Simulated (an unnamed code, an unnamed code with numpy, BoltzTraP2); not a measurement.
# Band extrema and thermoelectric coefficients of SrGaSnH, part 3 of 3

How do electrons and holes move in SrGaSnH? Find the band edges, their curvature and the transport coefficients against doping.

unnamed code; DFT LDA, scalar-relativistic, plane waves, PAW.

So far. Step 6 (Bands over the whole zone): On this path the gap is indirect, 0.48 eV, with the valence top at A and the conduction bottom at K. The least direct gap is 0.69 eV. Step 9 (Curvature at the band edges): The refined gap is 0.463 eV, 13 meV under the value on the ground-state mesh, which misses an extremum.

## Step 10: Boltzmann transport at constant relaxation time

The bands are interpolated by star functions and summed on a fine mesh. With rigid bands and one relaxation time τ, the Seebeck coefficient is free of τ and the conductivities scale with it.

This step: DFT LDA, scalar-relativistic, plane waves, PAW (unnamed code with numpy post-processing).

Numbers from this step:

```
hole density-of-states mass at 300 K     : 0.327 m_e, all valleys
electron density-of-states mass at 300 K : 1.62 m_e, all valleys; rough where light
gap used                                 : 0.4629 eV
```

Rigid bands, constant relaxation time; rows that the mesh does not resolve are left out; y agrees with x. Transport, by row, the first 40 of 46 rows:

| T (K) | doping (cm^-3, + holes) | mu - E_VBM (eV) | S x (uV/K) | S z (uV/K) | sigma/tau x (1/(Ω m s)) | sigma/tau z (1/(Ω m s)) | kappa_e/tau x (W/(m K s)) | kappa_e/tau z (W/(m K s)) | S² sigma/tau x (W/(m K² s)) | S² sigma/tau z (W/(m K² s)) | R_H, B along z (cm³/C) | Lorenz number (1e-8 V²/K²) | conductivity mass (m_e) | minority/majority carriers | mean S with tau ~ 1/DOS (uV/K) |
| --- | --- | --- | --- | --- | --- | --- | --- | --- | --- | --- | --- | --- | --- | --- | --- |
| 300 | -1.00e21 | 0.6869 | -38.8 | -47.6 | 1.26e20 | 4.82e19 | 8.92e14 | 3.40e14 | 1.89e11 | 1.09e11 | -0.00296 | 2.37 | 0.282 | 1.40e-14 | -24.7 |
| 300 | -3.00e20 | 0.5534 | -92.6 | -108.4 | 4.33e19 | 1.32e19 | 2.59e14 | 8.29e13 | 3.72e11 | 1.55e11 | -0.0092 | 2.01 | 0.254 | 7.90e-12 | -76.3 |
| 300 | -3.00e19 | 0.4533 | -268 | -289.3 | 4.66e18 | 1.19e18 | 2.35e13 | 6.72e12 | 3.34e11 | 9.99e10 | -0.0941 | 1.71 | 0.241 | 3.80e-9 | -233.5 |
| 300 | -1.00e19 | 0.4219 | -360.3 | -382.2 | 1.56e18 | 3.94e17 | 7.80e12 | 2.21e12 | 2.03e11 | 5.76e10 | -0.284 | 1.69 | 0.24 | 3.80e-8 | -321.7 |
| 300 | -3.00e18 | 0.3897 | -463.2 | -485.3 | 4.71e17 | 1.18e17 | 2.34e12 | 6.59e11 | 1.01e11 | 2.77e10 | -0.949 | 1.68 | 0.24 | 4.40e-7 | -422.9 |
| 300 | -1.00e18 | 0.361 | -557.6 | -579.8 | 1.57e17 | 3.92e16 | 7.80e11 | 2.20e11 | 4.88e10 | 1.32e10 | -2.85 | 1.68 | 0.239 | 4.00e-6 | -516.8 |
| 300 | -1.00e17 | 0.3014 | -755 | -777.1 | 1.57e16 | 3.92e15 | 8.66e10 | 2.42e10 | 8.96e9 | 2.37e9 | -28.4 | 1.86 | 0.239 | 4.10e-4 | -705 |
| 300 | 1.00e17 | 0.0994 | 553.7 | 544.6 | 1.80e16 | 4.74e15 | 1.17e11 | 3.21e10 | 5.52e9 | 1.41e9 | 67.3 | 2.18 | 0.208 | 4.00e-4 | 475.2 |
| 300 | 1.00e18 | 0.0384 | 358.7 | 350.2 | 1.78e17 | 4.66e16 | 1.09e12 | 3.01e11 | 2.29e10 | 5.71e9 | 6.74 | 2.06 | 0.21 | 3.80e-6 | 279.3 |
| 300 | 3.00e18 | 0.007 | 269.5 | 262.5 | 5.24e17 | 1.35e17 | 3.26e12 | 8.97e11 | 3.81e10 | 9.32e9 | 2.24 | 2.09 | 0.214 | 3.80e-7 | 190.1 |
| 300 | 3.00e19 | -0.083 | 120.9 | 127 | 4.41e18 | 1.10e18 | 3.04e13 | 8.02e12 | 6.44e10 | 1.77e10 | 0.214 | 2.31 | 0.256 | 1.20e-9 | 52 |
| 300 | 1.00e20 | -0.162 | 78.6 | 83.9 | 1.24e19 | 3.30e18 | 8.91e13 | 2.37e13 | 7.64e10 | 2.32e10 | 0.0628 | 2.4 | 0.302 | 1.60e-11 | 25.4 |
| 300 | 3.00e20 | -0.2714 | 51.3 | 55.6 | 3.20e19 | 9.04e18 | 2.27e14 | 6.50e13 | 8.43e10 | 2.79e10 | 0.0219 | 2.37 | 0.347 | 8.00e-14 | 22 |
| 300 | 1.00e21 | -0.4713 | 25.9 | 29.7 | 8.60e19 | 2.69e19 | 6.25e14 | 1.96e14 | 5.78e10 | 2.38e10 | 0.00645 | 2.43 | 0.425 | 1.00e-17 | 3.9 |
| 600 | -1.00e21 | 0.6785 | -74.6 | -91.7 | 1.23e20 | 4.82e19 | 1.53e15 | 6.36e14 | 6.82e11 | 4.06e11 | -0.00302 | 2.1 | 0.288 | 3.70e-8 | -50.4 |
| 600 | -3.00e20 | 0.5339 | -153 | -173.9 | 4.10e19 | 1.37e19 | 4.39e14 | 1.61e14 | 9.61e11 | 4.14e11 | -0.0095 | 1.81 | 0.265 | 2.00e-6 | -128.8 |
| 600 | -1.00e20 | 0.4532 | -240.8 | -263.6 | 1.42e19 | 4.42e18 | 1.41e14 | 4.95e13 | 8.21e11 | 3.07e11 | -0.0283 | 1.68 | 0.258 | 2.90e-5 | -213.8 |
| 600 | -3.00e19 | 0.3828 | -341.7 | -365.3 | 4.31e18 | 1.31e18 | 4.28e13 | 1.48e13 | 5.03e11 | 1.75e11 | -0.0942 | 1.68 | 0.256 | 3.80e-4 | -310.4 |
| 600 | -1.00e19 | 0.3238 | -431.7 | -456 | 1.45e18 | 4.37e17 | 1.82e13 | 5.99e12 | 2.70e11 | 9.09e10 | -0.278 | 2.12 | 0.254 | 0.0036 | -379.1 |
| 600 | -3.00e18 | 0.2625 | -493.6 | -522.1 | 4.66e17 | 1.40e17 | 1.85e13 | 5.37e12 | 1.14e11 | 3.80e10 | -0.773 | 6.58 | - | 0.037 | -276.6 |
| 600 | -1.00e18 | 0.2164 | -397.4 | -440.8 | 2.26e17 | 6.61e16 | 3.12e13 | 8.86e12 | 3.56e10 | 1.28e10 | -0.738 | 23 | - | 0.22 | 80.1 |
| 600 | -1.00e17 | 0.1816 | -122.1 | -176.2 | 1.73e17 | 4.88e16 | 3.96e13 | 1.15e13 | 2.58e9 | 1.52e9 | 1.2 | 38.3 | - | 0.85 | 286.5 |
| 600 | 1.00e17 | 0.173 | -36.5 | -88.8 | 1.73e17 | 4.81e16 | 3.97e13 | 1.17e13 | 2.30e8 | 3.79e8 | 1.85 | 38.6 | - | 0.85 | 310.8 |
| 600 | 1.00e18 | 0.1378 | 245.3 | 217.9 | 2.21e17 | 5.92e16 | 3.19e13 | 9.75e12 | 1.33e10 | 2.81e9 | 3.16 | 24.5 | - | 0.22 | 335.7 |
| 600 | 3.00e18 | 0.0907 | 348.8 | 347.3 | 4.53e17 | 1.18e17 | 1.99e13 | 6.05e12 | 5.51e10 | 1.43e10 | 1.97 | 7.45 | - | 0.036 | 288.1 |
| 600 | 1.00e19 | 0.0257 | 293.6 | 300.1 | 1.38e18 | 3.59e17 | 2.25e13 | 6.49e12 | 1.19e11 | 3.24e10 | 0.659 | 2.75 | 0.272 | 0.0032 | 199.6 |
| 600 | 3.00e19 | -0.0425 | 217.3 | 226.1 | 3.91e18 | 1.03e18 | 5.38e13 | 1.51e13 | 1.85e11 | 5.24e10 | 0.219 | 2.31 | 0.287 | 2.90e-4 | 124 |
| 600 | 1.00e20 | -0.1365 | 146.6 | 155.4 | 1.17e19 | 3.19e18 | 1.59e14 | 4.49e13 | 2.52e11 | 7.71e10 | 0.065 | 2.27 | 0.317 | 1.40e-5 | 66.2 |
| 600 | 3.00e20 | -0.2566 | 95.6 | 103.4 | 3.11e19 | 8.94e18 | 4.17e14 | 1.23e14 | 2.84e11 | 9.55e10 | 0.022 | 2.24 | 0.356 | 4.60e-7 | 39.7 |
| 600 | 1.00e21 | -0.461 | 53.2 | 60.2 | 8.43e19 | 2.66e19 | 1.18e15 | 3.85e14 | 2.39e11 | 9.63e10 | 0.00666 | 2.35 | 0.433 | 2.60e-9 | 11.1 |
| 900 | -1.00e21 | 0.6624 | -105.6 | -128.7 | 1.17e20 | 4.81e19 | 1.99e15 | 9.05e14 | 1.31e12 | 7.96e11 | -0.00312 | 1.92 | 0.3 | 8.80e-6 | -74.1 |
| 900 | -3.00e20 | 0.4999 | -193.4 | -218.3 | 3.86e19 | 1.40e19 | 5.89e14 | 2.45e14 | 1.45e12 | 6.67e11 | -0.00984 | 1.73 | 0.278 | 2.40e-4 | -162.6 |
| 900 | -1.00e20 | 0.3947 | -281.5 | -307.6 | 1.33e19 | 4.61e18 | 2.18e14 | 8.58e13 | 1.06e12 | 4.36e11 | -0.0289 | 1.86 | 0.271 | 0.0027 | -242.4 |
| 900 | -3.00e19 | 0.2966 | -357.3 | -387.8 | 4.26e18 | 1.44e18 | 1.55e14 | 5.19e13 | 5.45e11 | 2.17e11 | -0.0837 | 4.02 | - | 0.031 | -246.7 |
| 900 | -1.00e19 | 0.2241 | -317.9 | -364.4 | 1.97e18 | 6.47e17 | 2.36e14 | 7.36e13 | 1.99e11 | 8.60e10 | -0.106 | 13.2 | - | 0.2 | -40.5 |
| 900 | -3.00e18 | 0.1814 | -180.1 | -240.6 | 1.48e18 | 4.67e17 | 2.98e14 | 9.48e13 | 4.80e10 | 2.70e10 | 0.0161 | 22.4 | - | 0.59 | 117 |
| 900 | -1.00e18 | 0.1674 | -115.4 | -177.6 | 1.42e18 | 4.40e17 | 3.08e14 | 9.96e13 | 1.89e10 | 1.39e10 | 0.0874 | 24.3 | - | 0.83 | 153.9 |
| 900 | -1.00e17 | 0.161 | -84.1 | -146.1 | 1.41e18 | 4.32e17 | 3.11e14 | 1.01e14 | 9.95e9 | 9.21e9 | 0.122 | 24.8 | - | 0.98 | 167.7 |
| 900 | 1.00e17 | 0.1595 | -77.1 | -138.9 | 1.40e18 | 4.30e17 | 3.11e14 | 1.01e14 | 8.34e9 | 8.30e9 | 0.13 | 24.8 | - | 0.98 | 170.5 |
| 900 | 1.00e18 | 0.1531 | -45.2 | -106 | 1.40e18 | 4.26e17 | 3.11e14 | 1.02e14 | 2.87e9 | 4.79e9 | 0.165 | 24.9 | - | 0.83 | 182 |

Mean of the diagonal. The Seebeck coefficient by p-type doping:

| p-type doping (cm^-3) | 300 K (μV/K) | 600 K (μV/K) | 900 K (μV/K) |
| --- | --- | --- | --- |
| 1.0e17 | 551 | -53.9 | -97.7 |
| 1.0e18 | 356 | 236 | -65.5 |
| 3.0e18 | 267 | 348 | 4.6 |
| 1.0e19 | - | 296 | 175 |
| 3.0e19 | 123 | 220 | 254 |
| 1.0e20 | 80.4 | 150 | 202 |
| 3.0e20 | 52.7 | 98.2 | 139 |
| 1.0e21 | 27.2 | 55.5 | 84.5 |

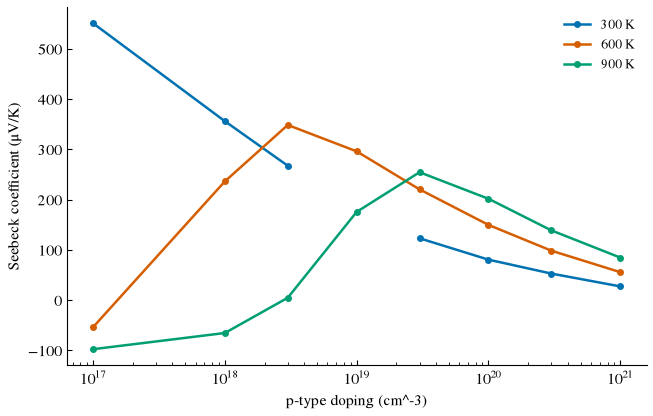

Seebeck coefficient against p-type doping.

The density of states has structure finer than the step of the table below, so its rows give means over 0.25 eV, whole bins alone (the curve runs from -1.5 to 1.96 eV). Peaks (eV: height): -1.020: 3.22, 1.500: 2.90.

Density of states against energy, zero at the valence-band maximum; means over each step:

| energy (eV) | density of states (states/eV/cell) |
| --- | --- |
| -1.25 | 2.70 |
| -1.00 | 2.52 |
| -0.75 | 0.948 |
| -0.50 | 0.428 |
| -0.25 | 0.177 |
| 0.00 | 0.0167 |
| 0.25 | 0 |
| 0.50 | 0.204 |
| 0.75 | 0.590 |
| 1.00 | 1.01 |
| 1.25 | 1.74 |
| 1.50 | 2.66 |
| 1.75 | 1.94 |

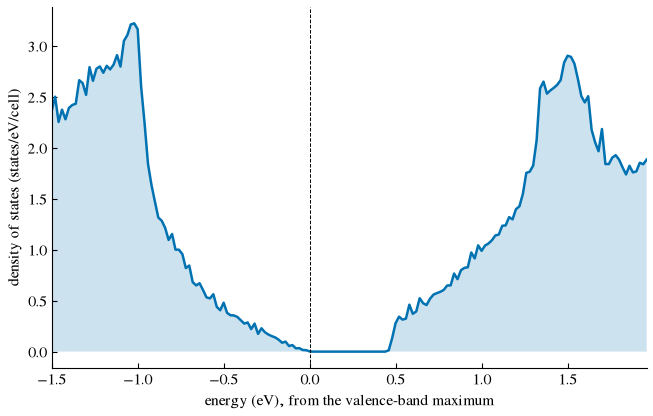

Density of states, plotted against energy.

The hot, lightly doped rows show conduction by both carriers. Its onset is set by the gap, which a semilocal level does not get right.

Settings: bands on 18×18×12 points, 2235 star functions (5 a point), sums on 90×90×70; no shift of the gap.

The thermal density-of-states mass of electrons, 1.6 mₑ, differs from 0.98 mₑ from the curvature and the valley count: further valleys within a few kT add their states.

## Step 11: BoltzTraP2

A public code on the same bands checks the own sums.

This step: DFT LDA, scalar-relativistic, plane waves, PAW; rigid bands, constant relaxation time (BoltzTraP2 26.3.1).

Run with:

```
> btp2 -vv -n 2 interpolate -m 3 -e -0.1 -E 0.1 boltztrap.boltztrap
> btp2 -vv -n 2 integrate interpolation.bt2 200:900:200
```

Numbers of over 12 decimals in the logs are rounded to 6 here.

The log of the run:

```text
[... loader messages cut ...]
INFO    │ successfully loaded a VASP calculation
INFO    │ Fermi energy: 0.347715
INFO    │ Number of independent second-order linear response tensors: 2
INFO    │ Nvalence (before BANDANA) = 38.0
INFO    │ BANDANA output
INFO    │ 16 0.173361 0.334108 True
INFO    │ 17 0.209230 0.339161 True
INFO    │ 18 0.265852 0.339161 True
INFO    │ 19 0.356274 0.431508 True
INFO    │ 20 0.387482 0.479591 True
INFO    │ 21 0.387482 0.493136 True
INFO    │ 22 0.430708 0.520047 True
INFO    │ 23 0.432168 0.533126 True
INFO    │ Nvalence (after BANDANA chops off low and high lying bands) = 6.0
INFO    │ there are 394 irreducible k points in the input
INFO    │ 1182 irreducible k points have been requested
INFO    │ 12 unique rotations
INFO    │ 14184 total k points in the sphere
INFO    │ 1284 irreducible k points have been generated
INFO    │ the interpolation took 0.197 s
INFO    │ about to save the results to <dir>
INFO    │ saving the results took 0.0482 s
INFO    │ successfully loaded a BT2 calculation
INFO    │ Fermi energy: 0.347715
INFO    │ sucessfully loaded interpolation.bt2
INFO    │ rebuilding the bands took 0.19 s
INFO    │ computing the DOS took 0.0937 s
INFO    │ smoothing the DOS took 0.000558 s
INFO    │ Temperatures: [200. 400. 600. 800.]
INFO    │ Fermi level from DFT: 0.347715
INFO    │ Refined Fermi level: 0.347624
INFO    │ Intrinsic chemical potential for each T: [0.34762363 0.34762363 0.34762363 0.34525493]
INFO    │ Chemical potentials: [0.19669394 0.19701035 0.19732677 0.19764318 0.19795959 0.19827601
INFO    │  ...
INFO    │ computing the FD moments took 0.363 s
INFO    │ trace output file: interpolation.trace
INFO    │ conductivity/seebeck output file: interpolation.condtens
INFO    │ Hall coefficient output file: interpolation.halltens
INFO    │ JSON output file: interpolation.btj
```

Wall time 3.9 s (2 threads of Intel Xeon 6975P-C (Granite Rapids), shared host); peak memory 0.73 GiB; 4 s of CPU time.

Resolved: 1.6 or more steps of the interpolation mesh to the thermal or Fermi wavevector, and some 400 points in the thermal shell; interpolated between the rows of .condtens and .halltens to the stated doping; y agrees with x. Transport, by row, the first 40 of 48 rows:

| T (K) | doping (cm^-3, + holes) | mu - E_VBM (eV) | S x (uV/K) | S z (uV/K) | sigma/tau x (1/(Ω m s)) | sigma/tau z (1/(Ω m s)) | kappa_e/tau x (W/(m K s)) | kappa_e/tau z (W/(m K s)) | R_H xyz, B along z (cm³/C) | resolved by the mesh |
| --- | --- | --- | --- | --- | --- | --- | --- | --- | --- | --- |
| 200 | -1.00e21 | 0.6929 | -75.2 | -25.2 | 1.08e20 | 5.77e19 | 5.76e14 | 2.26e14 | -0.00359 | no |
| 200 | -3.00e20 | 0.5568 | -45.4 | -62.8 | 6.34e19 | 1.43e19 | 1.54e14 | 5.46e13 | -0.00544 | no |
| 200 | -1.00e20 | 0.5058 | -220.9 | -162.5 | 1.40e19 | 4.33e18 | 2.89e13 | 1.50e13 | -0.0323 | no |
| 200 | -3.00e19 | 0.4696 | -349.8 | -268.5 | 2.36e18 | 9.72e17 | 9.37e12 | 4.22e12 | -0.278 | no |
| 200 | -1.00e19 | 0.4459 | -444.7 | -350.1 | 6.65e17 | 3.03e17 | 3.16e12 | 1.56e12 | -1.12 | no |
| 200 | -1.00e18 | 0.404 | -643.5 | -535.4 | 6.14e16 | 3.02e16 | 3.11e11 | 1.69e11 | -12.9 | no |
| 200 | 1.00e18 | 0.0169 | 444.9 | 231.4 | 8.82e16 | 5.32e16 | 1.64e11 | 2.90e11 | 12.9 | no |
| 200 | 1.00e19 | -0.0466 | 156.6 | 128.7 | 2.17e18 | 4.31e17 | 4.61e12 | 2.12e12 | 0.541 | no |
| 200 | 3.00e19 | -0.088 | 38.3 | 87.9 | 5.28e18 | 1.12e18 | 1.85e13 | 4.67e12 | 0.208 | no |
| 200 | 1.00e20 | -0.1687 | 85.2 | 65.6 | 1.12e19 | 3.50e18 | 5.72e13 | 1.50e13 | 0.0567 | no |
| 200 | 3.00e20 | -0.2734 | 45.5 | 22.9 | 3.29e19 | 8.60e18 | 1.65e14 | 4.66e13 | 0.0234 | no |
| 200 | 1.00e21 | -0.4727 | 18.9 | 16.9 | 8.70e19 | 2.40e19 | 3.65e14 | 1.45e14 | 0.00568 | no |
| 400 | -1.00e21 | 0.6867 | -79.8 | -59.6 | 1.20e20 | 5.09e19 | 1.09e15 | 4.19e14 | -0.00313 | no |
| 400 | -3.00e20 | 0.5486 | -95.9 | -128.6 | 4.69e19 | 1.34e19 | 2.91e14 | 1.12e14 | -0.00806 | no |
| 400 | -1.00e20 | 0.4843 | -213.9 | -218.2 | 1.55e19 | 4.39e18 | 6.63e13 | 3.12e13 | -0.0259 | no |
| 400 | -3.00e19 | 0.4325 | -331.9 | -323.5 | 4.17e18 | 1.25e18 | 1.71e13 | 8.65e12 | -0.104 | no |
| 400 | -1.00e19 | 0.3916 | -431 | -418.5 | 1.33e18 | 4.07e17 | 5.48e12 | 2.84e12 | -0.335 | no |
| 400 | -1.00e18 | 0.3109 | -629.4 | -614.9 | 1.31e17 | 4.03e16 | 7.08e11 | 3.29e11 | -3.45 | no |
| 400 | 1.00e18 | 0.0732 | 432.4 | 395.9 | 1.48e17 | 4.17e16 | 1.10e12 | 4.75e11 | 7.12 | no |
| 400 | 1.00e19 | -0.0168 | 226.5 | 229.4 | 1.59e18 | 3.82e17 | 1.16e13 | 3.76e12 | 0.65 | no |
| 400 | 3.00e19 | -0.0714 | 142.5 | 164.8 | 4.30e18 | 1.06e18 | 4.12e13 | 1.02e13 | 0.217 | no |
| 400 | 1.00e20 | -0.1558 | 115.2 | 110.9 | 1.17e19 | 3.29e18 | 1.16e14 | 3.11e13 | 0.0587 | no |
| 400 | 3.00e20 | -0.2676 | 67.8 | 73.3 | 3.33e19 | 9.00e18 | 2.95e14 | 8.73e13 | 0.0232 | no |
| 400 | 1.00e21 | -0.4685 | 36.5 | 39.3 | 8.26e19 | 2.64e19 | 8.27e14 | 2.67e14 | 0.00619 | no |
| 600 | -1.00e21 | 0.6792 | -87.6 | -89.9 | 1.21e20 | 4.88e19 | 1.48e15 | 6.33e14 | -0.00305 | no |
| 600 | -3.00e20 | 0.5338 | -143.8 | -173.2 | 4.16e19 | 1.37e19 | 4.56e14 | 1.64e14 | -0.00926 | no |
| 600 | -1.00e20 | 0.4536 | -241.1 | -262.3 | 1.44e19 | 4.47e18 | 1.25e14 | 4.99e13 | -0.0274 | no |
| 600 | -3.00e19 | 0.383 | -348.9 | -365 | 4.26e18 | 1.32e18 | 3.57e13 | 1.47e13 | -0.0949 | no |
| 600 | -1.00e19 | 0.3239 | -441 | -455.9 | 1.42e18 | 4.39e17 | 1.57e13 | 5.96e12 | -0.285 | no |
| 600 | -1.00e18 | 0.2168 | -401.1 | -439.8 | 2.21e17 | 6.68e16 | 3.11e13 | 8.86e12 | -0.744 | no |
| 600 | 1.00e18 | 0.1385 | 246.4 | 211.5 | 2.18e17 | 5.95e16 | 3.18e13 | 9.81e12 | 3.13 | no |
| 600 | 1.00e19 | 0.0263 | 293.9 | 300.1 | 1.38e18 | 3.56e17 | 2.23e13 | 6.58e12 | 0.653 | no |
| 600 | 3.00e19 | -0.0421 | 215.1 | 227.1 | 3.91e18 | 1.02e18 | 5.62e13 | 1.51e13 | 0.216 | no |
| 600 | 1.00e20 | -0.1367 | 151.7 | 156.1 | 1.17e19 | 3.21e18 | 1.60e14 | 4.51e13 | 0.0623 | no |
| 600 | 3.00e20 | -0.2566 | 94.7 | 104.1 | 3.21e19 | 8.99e18 | 4.09e14 | 1.24e14 | 0.0225 | no |
| 600 | 1.00e21 | -0.4609 | 54.7 | 59.6 | 8.26e19 | 2.65e19 | 1.22e15 | 3.89e14 | 0.00639 | no |
| 800 | -1.00e21 | 0.669 | -101.5 | -116.8 | 1.19e20 | 4.83e19 | 1.79e15 | 8.22e14 | -0.00309 | no |
| 800 | -3.00e20 | 0.5127 | -178.7 | -204.9 | 3.94e19 | 1.39e19 | 5.61e14 | 2.18e14 | -0.00972 | no |
| 800 | -1.00e20 | 0.4159 | -269.9 | -294.8 | 1.36e19 | 4.57e18 | 1.80e14 | 7.11e13 | -0.0285 | no |
| 800 | -3.00e19 | 0.3261 | -364.8 | -389.4 | 4.17e18 | 1.38e18 | 8.24e13 | 2.96e13 | -0.0915 | no |

## Step 12: Results

| Property | Result |
| --- | --- |
| gap | 0.463 eV, indirect |
| valence-band maximum | A |
| conduction-band minimum | k = (0, 0.43, -0.17) |
| electron masses (mₑ) | 0.0842, 0.486, 0.639 |
| electron valleys | 6 |
| hole masses along [100], from the top branch down (mₑ) | 0.172, 0.0307 |
| hole masses along [001], from the top branch down (mₑ) | 0.472, 0.472 |
| Seebeck coefficient at 300 K, n-type 1e19 cm⁻³ (x, y, z) | -360, -360, -382 µV/K |

**Reading.** SrGaSnH has an indirect gap of 0.46 eV at this level, from A to k = (0, 0.43, -0.17), with conductivity masses of 0.19 mₑ (from the curvature) for electrons and 0.21 mₑ (thermal average) for holes. The conduction valley is strongly anisotropic: its heaviest mass is 7.6 times its lightest. A second conduction valley lies only 0.015 eV higher, about kT at 300 K or less and within the error of the functional, so it shares the electrons and the place of the minimum is not settled. The valence top is 2-fold degenerate, so holes have several branches whose masses depend on direction. At low doping and high temperature, carriers excited across this gap cut the Seebeck coefficient and raise the Lorenz number. Between 1e17 and 1e18 cm⁻³ the Seebeck coefficient of holes falls by 195 µV/K, the (k/e) ln 10 = 198 µV/K a decade of a non-degenerate gas. The order of the valleys is fragile: by their volume potentials in LDA the K valley drops below the k = (0, 0.43, -0.17) valley at a volume change of about -0.5 %. Semilocal functionals usually give gaps that are too small, and light masses that are too light along with them. Spin–orbit coupling is left out, which can shift and split bands of the heavier elements.

[Launcher and loader lines and one remark on files are left out of these logs.]

[Logs are printed without paths, hosts, clocks, repeated set-up lines and the standing remarks that a program may print on its own settings, such as how far it seeks lower states.]

[Hosts, paths, dates, database ids (printed as entryN), source tags and the programs' standing remarks are cut or masked in the printed files.]
